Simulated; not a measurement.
# Lattice vibrations of SrCl₂ along high-symmetry lines

SrCl₂ in the cubic space group Fm3̄m; a = 6.799 Å. Frequencies computed with LDA by density-functional perturbation theory on 2 × 2 × 2 wavevectors, at the computed lattice constants.

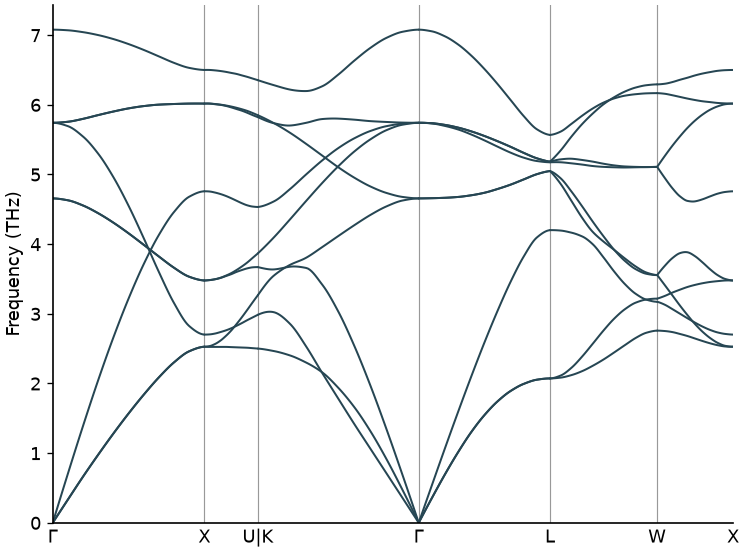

With three atoms in the primitive cell there are nine branches, three of them acoustic. The slopes of the acoustic branches next to Γ give speeds of sound towards X of 2.3 km/s for the two transverse waves and 4.8 km/s for the longitudinal one. Along Γ–X, for example, the two lowest branches coincide: they are the transverse acoustic pair, which reaches 2.53 THz at X. The zero-point energy comes to 26.7 meV per atom. Close to Γ the long-range electric field of the longitudinal optical vibrations matters: towards X the highest mode starts at 7.08 THz, while without that field no zone-centre mode would lie above 5.74 THz.

| point | frequencies (THz) |
| --- | --- |
| Γ | 0.00 (3×), 4.66 (2×), 5.74 (3×), 7.08 |
| X | 2.53 (2×), 2.70, 3.48 (2×), 4.76, 6.02 (2×), 6.50 |
| U, K | 2.50, 2.99, 3.27, 3.67, 3.87, 4.53, 5.82, 5.85, 6.35 |
| L | 2.07 (2×), 4.20, 5.05 (2×), 5.17, 5.18 (2×), 5.57 |
| W | 2.76, 3.17, 3.22, 3.56 (2×), 5.11 (2×), 6.17, 6.29 |

Run time: 34 s on 4 threads of Arm Neoverse V1, shared host (DFPT phonons, LDA, SrCl2, 3 atoms, k-mesh 6×6×6, cutoff 925.2 eV, q-mesh 2×2×2).
